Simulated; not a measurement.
## Geometry relaxation of S

The run: geometry relaxation of S (R-3m, 1 atom in the cell). Method and program: DFT PBEsol, scalar-relativistic, plane waves, PAW, no spin polarisation.

The structure derives from an entry of the Crystallography Open Database.

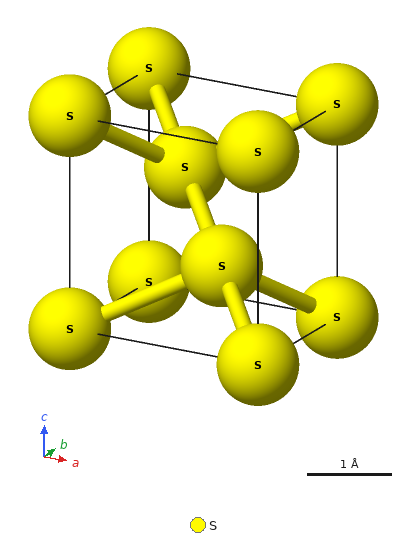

Figure 1. The input geometry (ball-and-stick view of the cell 3 times as large as that of the calculation, set on its symmetry axes, seen slightly off an axis). Near neighbours in the crystal (not all of them lie inside the picture): S has 6 S at 2.08 Å.

Results in brief

| quantity | value |
| --- | --- |
| outcome | converged |
| space group (tolerance 0.01 Å) | R-3m (166) |
| electrons treated | 6 |
| free energy | −882.0078 eV |
| Fermi energy | 22.738 eV |
| gap on the k-point mesh | none (metallic) |
| pressure | 173.85 GPa |
| final volume | 8.44 Å³ |
| largest force (length of the vector) at the end | under 0.001 eV/Å |
| final cell | a = 2.114 Å, b = 2.114 Å, c = 2.114 Å, α = 103.94°, β = 103.94°, γ = 103.94° |
| hardware | 1 thread of Arm Neoverse V2, 24 GiB of memory available, shared host |
| wall time | 4.4 s |
| peak memory | 0.26 GiB |

Notes

The cell was relaxed to the target pressure of the input; what is minimised is then the enthalpy E + pV.

Input
```yaml
crystal:
  lattice:
    - [1.6385, 0.9459884161, 0.8613333333]
    - [-1.6385, 0.9459884161, 0.8613333333]
    - [0.0, -1.8919768321, 0.8613333333]
  atoms:
    - { symbol: S, position: [0.0, 0.0, 0.0] }
basis:
  ecutwfc: 420
kpoints:
  mp_grid: { grid: [12, 12, 12] }
hamiltonian:
  xc: pbesol
scf:
  occupations: { method: gaussian, width: 0.1 }
output:
  forces: true
  stress: true
  eigenvalues: true
relax:
  adjacent_minimum: "off"
  f_tol: 0.05
  max_steps: 60
  cell: { stress_tol: 1.73, p_target: 173.0 }
```

Launch command:
```bash
dft run input.yaml --threads 1 --pin off --max-ram 2560MiB --backend cpu --events-out ev --progress --plain --runs-dir out
```

Log
```
Engine: dft, aarch64-unknown-linux-gnu
Pseudopotentials: kind: paw
Pseudopotential: S, paw, valence charge 6, recommended cutoff 420 eV (normal), S.paw
Functional definition: PBEsol
  exchange = pbesol_x
  correlation = pbesol_c
Crystal: 1 atoms, lattice volume = 8.010 Å³
Basis set: ecut = 420 eV, 159 PW (Γ), exchange–correlation on 30×30×30 points (8 copies of the dense FFT grid, shifted against one another)
Bands: 7, of which v1, the nominal top of the filled ones, is band 3 counted from 1 (2 counted from 0)
Symmetry: 12 space group operations
Space group: R-3m (ITA 166), of the structure as read, at distance tolerance 2.0e-5 Å
k-points: 189 of 1728
Non-local potential: S, projectors of the file, l = 0: 2, l = 1: 2, l = 2: 2
PAW form: soft (Blöchl's): semilocal exchange-correlation on the pseudo side does not see the compensation charge
PAW frozen core: S, regenerated for the run's functional, and the local potential with it (the file was generated under x = pbe(κ = 0.804, μ = 0.2195149727645171), c = pbe(β = 0.06672455060314922))
PAW one-centre angular grid: S, 110 points (default); XC on 64 Gauss nodes
Initial density: superposition of atomic densities (neutral atoms: chi_scale 0, normalization atom), corrected by the library's trained network
Initial wavefunctions: pseudopotential atomic-orbital guess
Functional: x = pbesol(κ = 0.804, μ = 0.12345679012345678), c = pbesol(β = 0.046)
SCF iter   1: F=—  HF=-881.507199 eV  |F-HF|=—  |Δ(HF+E_count)|=         —  Δρ=2.28e-2  dr2=1.26e-2  ethr=1.77e-3  ⟨swp⟩=5.4  Hψ=11737  notcnv=0
preconditioner: auto → none  [metal: Δε(μ)=0.096 eV  Ē_g=21.366 eV  σ=0.100 eV  W_gap=0.46  n_scr=0 (ndim 8)  ℏωp=32.1 eV  f_vac=0.000  D(μ)=0.18/eV (n_scr^D=0)]
SCF iter   2: F=—  HF=-881.499037 eV  |F-HF|=—  |Δ(HF+E_count)|=   8.16e-3  Δρ=1.06e-2  dr2=2.42e-3  ethr=2.11e-4  ⟨swp⟩=1.0  Hψ=2835  notcnv=0
SCF iter   3: F=—  HF=-881.499918 eV  |F-HF|=—  |Δ(HF+E_count)|=   8.81e-4  Δρ=6.21e-4  dr2=7.36e-6  ethr=4.04e-5  ⟨swp⟩=1.0  Hψ=1284  notcnv=0
SCF iter   4: F=—  HF=-881.499931 eV  |F-HF|=—  |Δ(HF+E_count)|=   1.29e-5  Δρ=4.23e-5  dr2=5.52e-8  ethr=1.23e-7  ⟨swp⟩=2.4  Hψ=1849  notcnv=0
iter 5 did not close the SCF: its close was put off for the readings that it lacked (scf_convergence_deferred on its scf_iter line)
SCF iter   5: F=-881.499931 eV  HF=-881.499931 eV  |F-HF|=4.38e-10  |Δ(HF+E_count)|=   8.54e-9  Δρ=1.06e-5  dr2=2.66e-9  ethr=9.20e-10  ⟨swp⟩=1.1  Hψ=1312  notcnv=0
SCF iter   6: F=-881.499931 eV  HF=-881.499931 eV  |F-HF|=0.00e0  |Δ(HF+E_count)|=  5.27e-10  Δρ=5.00e-7  dr2=8.11e-12  ethr=4.43e-11  ⟨swp⟩=2.5  Hψ=4286  notcnv=0
SCF 1 converged in 6 iterations: F = -881.499931 eV  dr2 = 8.11e-12
  greatest PAW one-centre occupation: 0.887 electrons in one spin orbital (limit 2), on the S atom at site 0 (counted from 0), in its partial waves of l = 0
relax step   1: F+E_penalty+E_count = -881.49993114 eV  Δ(F+E_penalty+E_count) = +0.000e0 eV  max|allowed force component| = 0.000e0 eV/Å  Δτ_max = 0.0000 Å  P = +205.107 GPa  Ω = 8.010 Å³  (6 SCF iters, dr2 threshold 1.00e-7 eV, accepted)
Crystal: 1 atoms, lattice volume = 8.323 Å³
Basis set: ecut = 420 eV, 171 PW (Γ), exchange–correlation on 30×30×30 points (8 copies of the dense FFT grid, shifted against one another)
Initial density: handed on by an earlier stage of this run
Initial wavefunctions: those handed on with the density
iter 1 solved again at ethr=9.92e-6 eV; its pass at ethr=3.10e-3 eV (dr2=5.95e-4 eV) is discarded
SCF iter   1: F=—  HF=-881.875603 eV  |F-HF|=—  |Δ(HF+E_count)|=         —  Δρ=3.68e-3  dr2=5.80e-4  ethr=9.92e-6  ⟨swp⟩=1.1  Hψ=11973  notcnv=0
preconditioner: auto → none  [metal: Δε(μ)=0.094 eV  Ē_g=20.900 eV  σ=0.100 eV  W_gap=0.41  n_scr=0 (ndim 8)  ℏωp=31.5 eV  f_vac=0.000  D(μ)=0.23/eV (n_scr^D=0)]
SCF iter   2: F=—  HF=-881.875460 eV  |F-HF|=—  |Δ(HF+E_count)|=   1.43e-4  Δρ=1.53e-3  dr2=9.21e-5  ethr=9.67e-6  ⟨swp⟩=1.0  Hψ=1323  notcnv=0
SCF iter   3: F=—  HF=-881.875456 eV  |F-HF|=—  |Δ(HF+E_count)|=   3.25e-6  Δρ=1.18e-4  dr2=4.00e-7  ethr=1.53e-6  ⟨swp⟩=1.5  Hψ=1548  notcnv=0
SCF iter   4: F=-881.875457 eV  HF=-881.875457 eV  |F-HF|=2.98e-11  |Δ(HF+E_count)|=   2.56e-7  Δρ=6.59e-6  dr2=1.63e-9  ethr=1.67e-9  ⟨swp⟩=5.0  Hψ=6569  notcnv=0
SCF 2 converged in 4 iterations: F = -881.875457 eV  dr2 = 1.63e-9
relax step   2: F+E_penalty+E_count = -881.87545673 eV  Δ(F+E_penalty+E_count) = -3.755e-1 eV  max|allowed force component| = 0.000e0 eV/Å  Δτ_max = 0.0000 Å  P = +181.580 GPa  Ω = 8.323 Å³  energy of the carried Pulay correction = -1.627e-4 eV  (4 SCF iters, dr2 threshold 1.00e-7 eV, accepted)
Crystal: 1 atoms, lattice volume = 8.442 Å³
Basis set: ecut = 420 eV, 177 PW (Γ), exchange–correlation on 30×30×30 points (8 copies of the dense FFT grid, shifted against one another)
iter 1 solved again at ethr=1.21e-6 eV; its pass at ethr=3.10e-3 eV (dr2=7.27e-5 eV) is discarded
SCF iter   1: F=—  HF=-882.007510 eV  |F-HF|=—  |Δ(HF+E_count)|=         —  Δρ=1.31e-3  dr2=7.18e-5  ethr=1.21e-6  ⟨swp⟩=1.7  Hψ=11913  notcnv=0
preconditioner: auto → none  [metal: Δε(μ)=0.088 eV  Ē_g=20.745 eV  σ=0.100 eV  W_gap=0.46  n_scr=0 (ndim 8)  ℏωp=31.3 eV  f_vac=0.000  D(μ)=0.25/eV (n_scr^D=0)]
SCF iter   2: F=—  HF=-882.007508 eV  |F-HF|=—  |Δ(HF+E_count)|=   1.39e-6  Δρ=5.63e-4  dr2=1.23e-5  ethr=1.20e-6  ⟨swp⟩=1.0  Hψ=1323  notcnv=0
SCF iter   3: F=-882.007507 eV  HF=-882.007507 eV  |F-HF|=1.41e-8  |Δ(HF+E_count)|=   1.92e-6  Δρ=4.28e-5  dr2=5.31e-8  ethr=1.67e-9  ⟨swp⟩=4.2  Hψ=5710  notcnv=0
SCF 3 converged in 3 iterations: F = -882.007507 eV  dr2 = 5.31e-8
relax step   3: F+E_penalty+E_count = -882.00750659 eV  Δ(F+E_penalty+E_count) = -1.320e-1 eV  max|allowed force component| = 0.000e0 eV/Å  Δτ_max = 0.0000 Å  P = +173.819 GPa  Ω = 8.442 Å³  energy of the carried Pulay correction = -2.229e-4 eV  (3 SCF iters, dr2 threshold 1.00e-7 eV, accepted)
Initial wavefunctions: pseudopotential atomic-orbital guess (no wavefunctions were taken with the density)
iter 1 solved again at ethr=9.01e-8 eV; its pass at ethr=3.10e-3 eV (dr2=5.41e-6 eV) is discarded
SCF iter   1: F=—  HF=-882.007750 eV  |F-HF|=—  |Δ(HF+E_count)|=         —  Δρ=8.91e-5  dr2=1.07e-7  ethr=9.01e-8  ⟨swp⟩=2.5  Hψ=15429  notcnv=0
preconditioner: auto → none  [metal: Δε(μ)=0.086 eV  Ē_g=20.746 eV  σ=0.100 eV  W_gap=0.45  n_scr=0 (ndim 8)  ℏωp=31.3 eV  f_vac=0.000  D(μ)=0.25/eV (n_scr^D=0)]
SCF iter   2: F=—  HF=-882.007764 eV  |F-HF|=—  |Δ(HF+E_count)|=   1.46e-5  Δρ=4.41e-5  dr2=2.49e-8  ethr=1.78e-9  ⟨swp⟩=1.0  Hψ=1324  notcnv=0
SCF iter   3: F=-882.007764 eV  HF=-882.007764 eV  |F-HF|=1.93e-12  |Δ(HF+E_count)|=   2.33e-8  Δρ=1.28e-6  dr2=3.50e-11  ethr=2.00e-10  ⟨swp⟩=3.7  Hψ=3487  notcnv=0
SCF 4 converged in 3 iterations: F = -882.007764 eV  dr2 = 3.50e-11
relax step   4: F+E_penalty+E_count = -882.00776447 eV  Δ(F+E_penalty+E_count) = -2.579e-4 eV  max|allowed force component| = 0.000e0 eV/Å  Δτ_max = 0.0000 Å  P = +173.846 GPa  Ω = 8.442 Å³  stress off target by 9.92e-1 GPa  SCF on the basis re-selected at this cell (its energy is not comparable with the rows above)  (3 SCF iters)
```

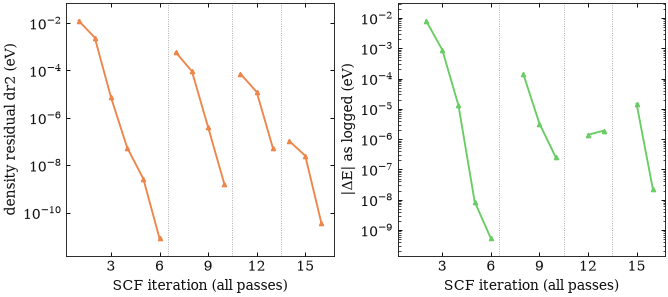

Figure 2. Convergence of the self-consistent field: density residual dr2 and size of the energy change against the SCF iteration. The dotted lines part the SCF passes of the relaxation: geometry steps, rejected trials and re-solves on a re-selected basis. The passes take 6, 4, 3 and 3 iterations.

```
basis re-selected at this cell: Δ(F+E_penalty+E_count) = -2.579e-4 eV, ΔP = +0.028 GPa vs the last step (what re-selecting the basis moved, of the pressure what is left beyond the Pulay correction that the steps carried, after the strain that the cell walked since its last selection, with what the two solves' SCF thresholds leave and, on support functions, any second-order correction that the steps lacked; it is no measure of the basis error at this ecutwfc). This SCF's stress stands 9.92e-1 GPa from its target on what of the cell is left free (relax.cell.stress_tol is 1.73e0 GPa) and its largest allowed force component is 0.00e0 eV/Å (relax.f_tol is 5.00e-2 eV/Å): within both
SCF converged after 3 iterations
Free energy (F): -882.007764 eV
Harris-Foulkes:  -882.007764 eV  (|F-HF|=1.93e-12)
Internal energy: -882.006526 eV  (E = F + TS)
E sigma→0 (E₀):  -882.007145 eV
Entropy (-TS):   -0.001238 eV (-1.238 meV/atom)
Fermi energy:    22.738203 eV
--- Per-component energies (eV) ---
  E_band       = 73.400683
  E_kinetic    = 125.914312
  E_local      = 11.077315  (includes V_loc(G=0)·N_el)
  E_nonlocal   = 29.621640
  E_hartree    = 4.424148
  E_xc         = -103.086917
  E_vxc        = -96.528922  (∫ρ·V_xc dr)
  E_paw        = -584.626812  (= ΣΔE_a)
  E_vpaw       = -5.531948  (= ΣTr[D̂ρ^β])
  E_aug_tail   = 0.000001  (compensation charges beyond the density's cutoff)
  E_ewald      = -365.392162
  E_core_change = 0.061949  (= ΣΔE_core)
  E_smearing   = -0.001238  (= −TS)
  E_closure    = 0.000000  (closes the sum)
  Σ components = -882.007764   (vs F -882.007764, Δ=0.00e0)
--- Forces (eV/Å), atoms counted from 1 ---
  atom   1  S      0.00000000     0.00000000     0.00000000
  max |Σ_I F_I| component: 2.05e-33 eV/Å
--- Stress (GPa, compression-positive) ---
      173.992270       0.000000       0.000000
        0.000000     173.992270      -0.000000
        0.000000      -0.000000     173.554904
  P = ⅓ Tr σ = 173.8465 GPa (1738.465 kbar)
--- Band table (eV; the first three rows and the last of 189) ---
  k-point 0: bands = ["-3.3894", "27.1702", "30.3940", "30.3940", "30.4430", "30.4430", "38.0234"]
  k-point 1: bands = ["-3.1341", "25.2082", "27.9432", "29.3096", "31.6021", "34.3066", "38.2389"]
  k-point 2: bands = ["-2.3707", "20.9544", "27.3691", "28.4720", "32.4132", "37.3225", "38.3288"]
  k-point 188: bands = ["14.6638", "14.6638", "17.7516", "18.6641", "21.6438", "21.6438", "39.4765"]
--- Relaxed structure (3 steps of the walk, 3 accepted, 1 SCFs on fresh bases) ---
  F+E_penalty+E_count = -882.00776447 eV   max|allowed force component| = 0.000e0 eV/Å   (the final SCF, on the basis selected at the relaxed cell)
  cell:  # Å, volume = 8.4417 Å³
    - [1.6654508598546318, 0.9615485022761656, 0.8785723169872087]
    - [-1.6654508598546318, 0.9615485022761656, 0.8785723169872087]
    - [-3.687591242203455e-33, -1.9230970045013307, 0.8785723170430261]
  atoms:
    - { symbol: S, position: [0.0, 0.0, 0.0] }
```

Trajectory as extended XYZ (Å, eV, eV/Å), 4 frames, from step=1 to step=4
```
1
Lattice="1.6385 0.9460 0.8613 -1.6385 0.9460 0.8613 0.0000 -1.8920 0.8613" Properties=species:S:1:pos:R:3:forces:R:3 step=1 energy=-881.49993 pressure_GPa=205.11
S     0.0000    0.0000    0.0000    0.0000   0.0000   0.0000
1
Lattice="1.6576 0.9570 0.8743 -1.6576 0.9570 0.8743 0.0000 -1.9141 0.8743" Properties=species:S:1:pos:R:3:forces:R:3 step=2 energy=-881.87546 pressure_GPa=181.58
S     0.0000    0.0000    0.0000    0.0000   0.0000   0.0000
1
Lattice="1.6655 0.9615 0.8786 -1.6655 0.9615 0.8786 0.0000 -1.9231 0.8786" Properties=species:S:1:pos:R:3:forces:R:3 step=3 energy=-882.00751 pressure_GPa=173.82
S     0.0000    0.0000    0.0000    0.0000   0.0000   0.0000
1
Lattice="1.6655 0.9615 0.8786 -1.6655 0.9615 0.8786 0.0000 -1.9231 0.8786" Properties=species:S:1:pos:R:3:forces:R:3 step=4 energy=-882.00776 pressure_GPa=173.85
S     0.0000    0.0000    0.0000    0.0000   0.0000   0.0000
```
